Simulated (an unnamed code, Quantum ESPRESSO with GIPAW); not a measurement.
# From 19F NMR to local structure in BaYF5

A crystal of composition BaYF5 (one database entry, not always the ambient form) has the 19F spectrum and parameters below, calculated by GIPAW (PBEsol; shifts against CFCl3, scatter of the reference line 7 ppm; spans on the shift scale).

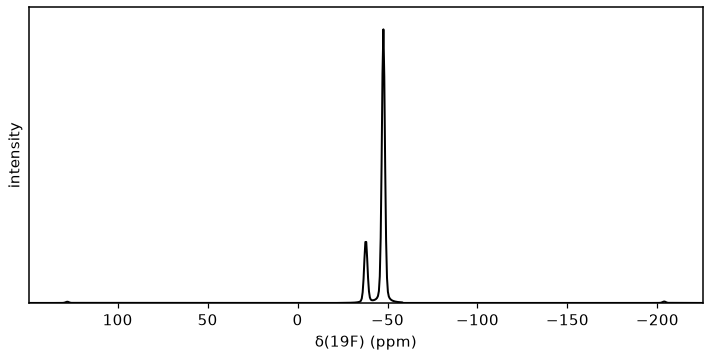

Simulated spectrum: 19F MAS at 62.5 kHz, 9.4 T (376.7 MHz), lines broadened by 2 ppm; rigid lattice, with dipolar and J couplings left out. Lines over 1.5 % of the strongest (ppm: area): -37.9: 0.24, -47.7: 1.00.

```tsv
line	δ_iso (ppm)	relative area	span (ppm)	skew
A	-37.9	1	138.9	-1.00
B	-47.7	4	58.4	0.04
```

**Question.** What do these values say of the surroundings and site symmetry of F?

A: skew ±1 point to an axis of order three or more. The areas settle A and B, whose multiplicities are unique. F(1) lies on an axis of order three or more, which demands an axial or isotropic tensor. The structure behind these values (space group P4/mmm; other structures could give like values):

```tsv
line	surroundings	neighbours	bonds (Å)	site symmetry
A	bound to Ba4	4	2.762	4/mmm
B	bound to Y2Ba2	4	2.32 to 2.90	2mm
```

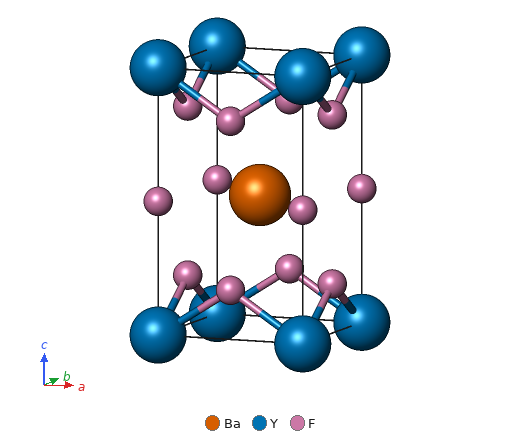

The structure (barium orange, yttrium blue, fluorine pink). Some periodic images of atoms are drawn too.

Wall times in the study that this comes from, which may hold more runs than are used here (PBEsol, BaYF5, 7 atoms, k-mesh 4×4×2, cutoff 55 Ry), all on 4 MPI ranks of Arm Neoverse V2, shared host:

| program | run | wall time |
| --- | --- | --- |
| Quantum ESPRESSO's pw.x | SCF | 13 s |
| Quantum ESPRESSO's gipaw.x | NMR shieldings | 43 s |

Each time is that of one step. Some steps read the files of earlier runs, which need not all be listed here.

[Banner, clock, file and message-heading lines were taken out of the pw.x and gipaw.x logs.]

[Logs are printed without paths, hosts, clocks, repeated set-up lines and the standing remarks that a program may print on its own settings, such as how far it seeks lower states.]

[Hosts, paths, dates, database ids (printed as entryN), source tags and the programs' standing remarks are cut or masked in the printed files.]

[This study's Quantum ESPRESSO runs used a patched development version (8.0dev).]
